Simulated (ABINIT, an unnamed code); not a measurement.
# Au (Gold): phonons and their coupling to the electrons

Wanted: the coupling constant λ of Au (Gold) at ambient pressure.

Program: ABINIT 10.8.3. Level of theory: DFT PBE, scalar-relativistic, plane waves, PseudoDojo norm-conserving pseudopotentials. Results are calculated unless marked as measured.

The database entry behind the starting cell differs from later determinations by our own check (0.1 to 0.3 % short, probably kX units), so it need not match the best structure at ambient conditions.

## (1) The starting structure

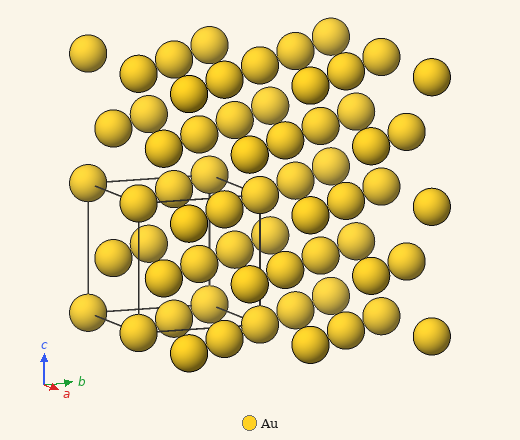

The starting structure, seen slightly off an axis (gold yellow). 2×2×2 cells are drawn. This picture shows the conventional cell, with its axes. Some periodic images of atoms are drawn too.

## (2) A probe with smearing

A first run with smearing and empty bands tells whether the crystal has a gap, which decides between fixed occupations and smearing later on.

probe.abi

```
# ground state
tolvrs 1.0d-08
prtden 1
prtwf 1

# basis, mesh and filling
ecut 32.0
ngkpt 8 8 8
nshiftk 1
shiftk 0.0 0.0 0.0
istwfk *1
occopt 7
tsmear 0.005
nband 16
nstep 100
diemac 9.0
prtebands 0
prtgsr 0

# cell and atoms
acell 5.4384893 5.4384893 5.4384893
rprim 
    0.0 0.7071067812 0.7071067812
    0.7071067812 0.0 0.7071067812
    0.7071067812 0.7071067812 0.0
ntypat 1
znucl 79
natom 1
typat 1
xred 
    0.0 0.0 0.0
pp_dirpath "./pseudo"
pseudos "Au.upf"
```

Run with:

```
$ OMP_NUM_THREADS=1 mpirun -n 16 abinit probe.abi > probe.log
```

Numbers of over 12 decimals in the logs are rounded to 6 here.

probe.abo, the main output file:

```text
[banners, grids, parts of the stress and lines that vanish by symmetry left out]
- input  file    -> probe.abi
- output file    -> probe.abo
- root for input  files -> probei
[...]
Symmetries : space group Fm -3 m (#225); Bravais cF (face-center cubic)
[...]
mpw =         995          nfft =       27000          nkpt =          29
[...]
== DATASET  1 ==================================================================
[...]
-    --> not optimal distribution: autoparal keyword recommended in input file <--
[...]
cutoff_energies: {ecut:  32.0, pawecutdg:  -1.0, }
[...]
ETOT  1  -148.15218430651    -1.482E+02 9.066E-02 5.043E+01
 ETOT  2  -148.18402116933    -3.184E-02 1.666E-02 4.402E+01
 ETOT  3  -148.19654722111    -1.253E-02 7.134E-03 3.386E-02
 ETOT  4  -148.19656529766    -1.808E-05 1.275E-03 2.920E-04
 ETOT  5  -148.19656534458    -4.692E-08 3.760E-04 1.053E-05
 ETOT  6  -148.19656534679    -2.208E-09 6.185E-04 4.330E-08
 ETOT  7  -148.19656534680    -1.555E-11 9.776E-05 3.915E-10
 At SCF step    7       vres2   =  3.92E-10 < tolvrs=  1.00E-08 =>converged.
[...]
sigma(1 1)= -3.29578632E-04  sigma(3 2)=  0.00000000E+00
  sigma(2 2)= -3.29578632E-04  sigma(3 1)=  0.00000000E+00
  sigma(3 3)= -3.29578632E-04  sigma(2 1)=  0.00000000E+00
[...]
convergence: {deltae: -1.555E-11, res2:  3.915E-10, residm:  9.776E-05, diffor: null, }
etotal    :  -1.48196565E+02
[...]
sigma(1 1)= -3.29578632E-04  sigma(3 2)=  0.00000000E+00
  sigma(2 2)= -3.29578632E-04  sigma(3 1)=  0.00000000E+00
  sigma(3 3)= -3.29578632E-04  sigma(2 1)=  0.00000000E+00
[...]
- sigma(1 1)= -9.69653812E+00  sigma(3 2)=  0.00000000E+00
- sigma(2 2)= -9.69653812E+00  sigma(3 1)=  0.00000000E+00
- sigma(3 3)= -9.69653812E+00  sigma(2 1)=  0.00000000E+00
[...]
fcart     -0.0000000000E+00 -0.0000000000E+00 -0.0000000000E+00
           strten     -3.2957863190E-04 -3.2957863190E-04 -3.2957863190E-04
================================================================================

[key lines of the parts left out:]
pressure_GPa:   9.6965E+00
```

It took 2.6 s on 16 MPI ranks of Arm Neoverse V1, shared host; 40 s of CPU time.

Read from the output:

```
volume per atom   : 16.85 Å³
pressure          : 9.697 GPa
gap on the k-mesh : 0 eV
```

No gap opens on this mesh, so smearing is kept; the printed pressure holds the stress of the finite basis too.

## (3) Relaxation

The harmonic expansion needs vanishing forces, and a free crystal bears no stress, so cell and atoms are brought to rest. Stress is more sensitive to the basis than forces are: the last 3 Ha under the cutoff are smoothed with ecutsm, and the cutoff is raised above that of the later runs.

relax.abi

```
# relaxation
ionmov 2
optcell 2
dilatmx 1.08
ntime 40
tolmxf 1.0d-05
tolvrs 1.0d-14
prtwf 0
prtden 0
chksymtnons 0

# basis, mesh and filling
ecut 40.0
ecutsm 3.0
ngkpt 16 16 16
nshiftk 1
shiftk 0.0 0.0 0.0
istwfk *1
occopt 7
tsmear 0.01
nband 16
nstep 100
diemac 1000000.0
prtebands 0
prtgsr 0

# cell and atoms
acell 5.4384893 5.4384893 5.4384893
rprim 
    0.0 0.7071067812 0.7071067812
    0.7071067812 0.0 0.7071067812
    0.7071067812 0.7071067812 0.0
ntypat 1
znucl 79
natom 1
typat 1
xred 
    0.0 0.0 0.0
pp_dirpath "./pseudo"
pseudos "Au.upf"
```

Run with:

```
$ OMP_NUM_THREADS=1 mpirun -n 16 abinit relax.abi > relax.log
```

relax.abo, the main output file:

```text
[banners, grids, parts of the stress and lines that vanish by symmetry left out]
- input  file    -> relax.abi
- output file    -> relax.abo
- root for input  files -> relaxi
[...]
Symmetries : space group Fm -3 m (#225); Bravais cF (face-center cubic)
[...]
mpw =        1763          nfft =       46656          nkpt =         145
[...]
== DATASET  1 ==================================================================
[...]
cutoff_energies: {ecut:  40.0, pawecutdg:  -1.0, }
[...]
ETOT  1  -148.15461099676    -1.482E+02 1.044E-01 8.495E+01
 ETOT  2  -148.18858645107    -3.398E-02 2.066E-02 6.035E+01
 ETOT  3  -148.19862638187    -1.004E-02 2.847E-03 1.413E-02
 ETOT  4  -148.19862942518    -3.043E-06 1.382E-03 6.155E-04
 ETOT  5  -148.19862947741    -5.223E-08 1.158E-03 9.601E-06
[...]
At SCF step    9       vres2   =  6.25E-16 < tolvrs=  1.00E-14 =>converged.
[...]
sigma(1 1)= -3.53607271E-04  sigma(3 2)=  0.00000000E+00
  sigma(2 2)= -3.53607271E-04  sigma(3 1)=  0.00000000E+00
  sigma(3 3)= -3.53607271E-04  sigma(2 1)=  0.00000000E+00
[...]
convergence: {deltae:  6.452E-12, res2:  6.246E-16, residm:  6.557E-05, diffor: null, }
etotal    :  -1.48198629E+02
[...]
ETOT  1  -148.17196938801    -1.482E+02 2.398E-04 1.783E+02
[...]
At SCF step   10       vres2   =  1.11E-16 < tolvrs=  1.00E-14 =>converged.
[...]
sigma(1 1)= -1.56002801E-04  sigma(3 2)=  0.00000000E+00
  sigma(2 2)= -1.56002801E-04  sigma(3 1)=  0.00000000E+00
  sigma(3 3)= -1.56002801E-04  sigma(2 1)=  0.00000000E+00
[...]
convergence: {deltae: -1.876E-12, res2:  1.111E-16, residm:  4.872E-05, diffor: null, }
etotal    :  -1.48199549E+02
[...]
ETOT  1  -148.17977403686    -1.482E+02 1.832E-04 1.274E+02
[...]
At SCF step   10       vres2   =  8.29E-17 < tolvrs=  1.00E-14 =>converged.
[...]
sigma(1 1)= -1.72451926E-05  sigma(3 2)=  0.00000000E+00
  sigma(2 2)= -1.72451926E-05  sigma(3 1)=  0.00000000E+00
  sigma(3 3)= -1.72451926E-05  sigma(2 1)=  0.00000000E+00
[...]
convergence: {deltae: -5.201E-12, res2:  8.292E-17, residm:  1.752E-06, diffor: null, }
etotal    :  -1.48199813E+02
[...]
ETOT  1  -148.19949988858    -1.482E+02 5.057E-05 2.019E+00
[...]
At SCF step    9       vres2   =  3.45E-17 < tolvrs=  1.00E-14 =>converged.
[...]
sigma(1 1)= -1.06123926E-06  sigma(3 2)=  0.00000000E+00
  sigma(2 2)= -1.06123926E-06  sigma(3 1)=  0.00000000E+00
  sigma(3 3)= -1.06123926E-06  sigma(2 1)=  0.00000000E+00
[...]
convergence: {deltae:  6.906E-12, res2:  3.448E-17, residm:  1.189E-04, diffor: null, }
etotal    :  -1.48199816E+02
[...]
ETOT  1  -148.19981512149    -1.482E+02 4.399E-05 8.699E-03
[...]
ETOT  7  -148.19981648464    -2.842E-12 2.799E-05 2.474E-14
 ETOT  8  -148.19981648463     5.514E-12 1.267E-06 5.253E-17
 At SCF step    8       vres2   =  5.25E-17 < tolvrs=  1.00E-14 =>converged.
[...]
sigma(1 1)= -8.16777991E-09  sigma(3 2)=  0.00000000E+00
  sigma(2 2)= -8.16777994E-09  sigma(3 1)=  0.00000000E+00
  sigma(3 3)= -8.16777998E-09  sigma(2 1)=  0.00000000E+00
[...]
convergence: {deltae:  5.514E-12, res2:  5.253E-17, residm:  1.267E-06, diffor: null, }
etotal    :  -1.48199816E+02
[...]
At Broyd/MD step   5, gradients are converged :
[...]
sigma(1 1)= -8.16777991E-09  sigma(3 2)=  0.00000000E+00
  sigma(2 2)= -8.16777994E-09  sigma(3 1)=  0.00000000E+00
  sigma(3 3)= -8.16777998E-09  sigma(2 1)=  0.00000000E+00
[...]
- sigma(1 1)= -2.40304381E-04  sigma(3 2)=  0.00000000E+00
- sigma(2 2)= -2.40304382E-04  sigma(3 1)=  0.00000000E+00
- sigma(3 3)= -2.40304383E-04  sigma(2 1)=  0.00000000E+00
[...]
fcart     -0.0000000000E+00 -0.0000000000E+00 -0.0000000000E+00
           strten     -8.1677799108E-09 -8.1677799385E-09 -8.1677799801E-09
================================================================================

[key lines of the parts left out:]
pressure_GPa:   2.4030E-04
Total energy (etotal) [Ha]= -1.48199816484632E+02
```

The job ended after 48 s (16 MPI ranks).

Relaxation path:

```tsv
step	energy less that of the first step (eV)	largest force (eV/Å)	volume (Å³)
1	0.0000	0.0000	16.85
2	-0.0250	0.0000	17.40
3	-0.0322	0.0000	17.86
4	-0.0323	0.0000	17.92
5	-0.0323	0.0000	17.92
```

```tsv
conventional cell, symmetrised	before	after	change
a (Å)	4.070	4.154	+2.1 %
b (Å)	4.070	4.154	+2.1 %
c (Å)	4.070	4.154	+2.1 %
volume (Å³/atom)	16.85	17.92	+6.3 %
```

The relaxed structure:

```cif
data_structure
_symmetry_space_group_name_H-M 'P 1'
_symmetry_Int_Tables_number 1
_cell_length_a 2.9375
_cell_length_b 2.9375
_cell_length_c 2.9375
_cell_angle_alpha 60.000
_cell_angle_beta 60.000
_cell_angle_gamma 60.000
_cell_volume 17.92
loop_
_atom_site_label
_atom_site_type_symbol
_atom_site_fract_x
_atom_site_fract_y
_atom_site_fract_z
_atom_site_occupancy
Au1 Au 0.00000 0.00000 0.00000 1
```

Read from the output:

```yaml
volume_per_atom: 17.92 Å³
pressure: 2.40e-4 GPa
```

The volume changes by +6.3 % in this run and stands +6.3 % from the first cell.

## (4) Ground state

The response is built on these wavefunctions, so the potential is converged far more tightly than an energy would need. Smearing stays on, as the first look found no gap above 0.3 eV.

gs.abi

```
# ground state
tolvrs 1.0d-16
prtden 1
prtwf 1

# basis, mesh and filling
ecut 32.0
ngkpt 16 16 16
nshiftk 1
shiftk 0.0 0.0 0.0
istwfk *1
occopt 7
tsmear 0.01
nband 16
nstep 100
diemac 1000000.0
prtebands 0
prtgsr 0

# cell and atoms
acell 5.550999284 5.550999284 5.550999284
rprim 
    0.0 0.7071067812 0.7071067812
    0.7071067812 0.0 0.7071067812
    0.7071067812 0.7071067812 0.0
ntypat 1
znucl 79
natom 1
typat 1
xred 
    0.0 0.0 0.0
pp_dirpath "./pseudo"
pseudos "Au.upf"
```

Run with:

```
$ OMP_NUM_THREADS=1 mpirun -n 16 abinit gs.abi > gs.log
```

gs.abo, the main output file:

```text
[banners, grids, parts of the stress and lines that vanish by symmetry left out]
- input  file    -> gs.abi
- output file    -> gs.abo
- root for input  files -> gsi
[...]
Symmetries : space group Fm -3 m (#225); Bravais cF (face-center cubic)
[...]
mpw =        1059          nfft =       27000          nkpt =         145
[...]
== DATASET  1 ==================================================================
[...]
cutoff_energies: {ecut:  32.0, pawecutdg:  -1.0, }
[...]
ETOT  1  -148.15795162532    -1.482E+02 1.178E-01 5.074E+01
 ETOT  2  -148.18739895177    -2.945E-02 3.489E-02 3.967E+01
 ETOT  3  -148.19931938306    -1.192E-02 1.330E-02 1.767E-02
 ETOT  4  -148.19932611183    -6.729E-06 1.874E-03 3.314E-04
 ETOT  5  -148.19932616233    -5.050E-08 1.845E-03 7.553E-06
[...]
ETOT  9  -148.19932616336     4.746E-12 4.644E-04 3.321E-15
 ETOT 10  -148.19932616336    -6.253E-13 3.884E-04 3.677E-17
 At SCF step   10       vres2   =  3.68E-17 < tolvrs=  1.00E-16 =>converged.
[...]
sigma(1 1)=  5.32561378E-05  sigma(3 2)=  0.00000000E+00
  sigma(2 2)=  5.32561378E-05  sigma(3 1)=  0.00000000E+00
  sigma(3 3)=  5.32561378E-05  sigma(2 1)=  0.00000000E+00
[...]
convergence: {deltae: -6.253E-13, res2:  3.677E-17, residm:  3.884E-04, diffor: null, }
etotal    :  -1.48199326E+02
[...]
sigma(1 1)=  5.32561378E-05  sigma(3 2)=  0.00000000E+00
  sigma(2 2)=  5.32561378E-05  sigma(3 1)=  0.00000000E+00
  sigma(3 3)=  5.32561378E-05  sigma(2 1)=  0.00000000E+00
[...]
- sigma(1 1)=  1.56684967E+00  sigma(3 2)=  0.00000000E+00
- sigma(2 2)=  1.56684967E+00  sigma(3 1)=  0.00000000E+00
- sigma(3 3)=  1.56684967E+00  sigma(2 1)=  0.00000000E+00
[...]
fcart     -0.0000000000E+00 -0.0000000000E+00 -0.0000000000E+00
           strten      5.3256137757E-05  5.3256137757E-05  5.3256137757E-05
================================================================================

[key lines of the parts left out:]
pressure_GPa:  -1.5668E+00
```

It took 8.3 s on 16 MPI ranks; 2.2 min of CPU time.

Numbers from this step:

```yaml
pressure: -1.567 GPa
```

The cell stands at -1.6 GPa: the relaxation ran with a smoothed and higher cutoff, and the difference is a stress of the finite basis.

[end of part 1 of 6]

[Host names and launcher messages were left out of these logs when they were recorded.]

[Logs are printed without paths, hosts, clocks, repeated set-up lines and the standing remarks that a program may print on its own settings, such as how far it seeks lower states.]

[Hosts, paths, dates, database ids (printed as entryN), source tags and the programs' standing remarks are cut or masked in the printed files.]
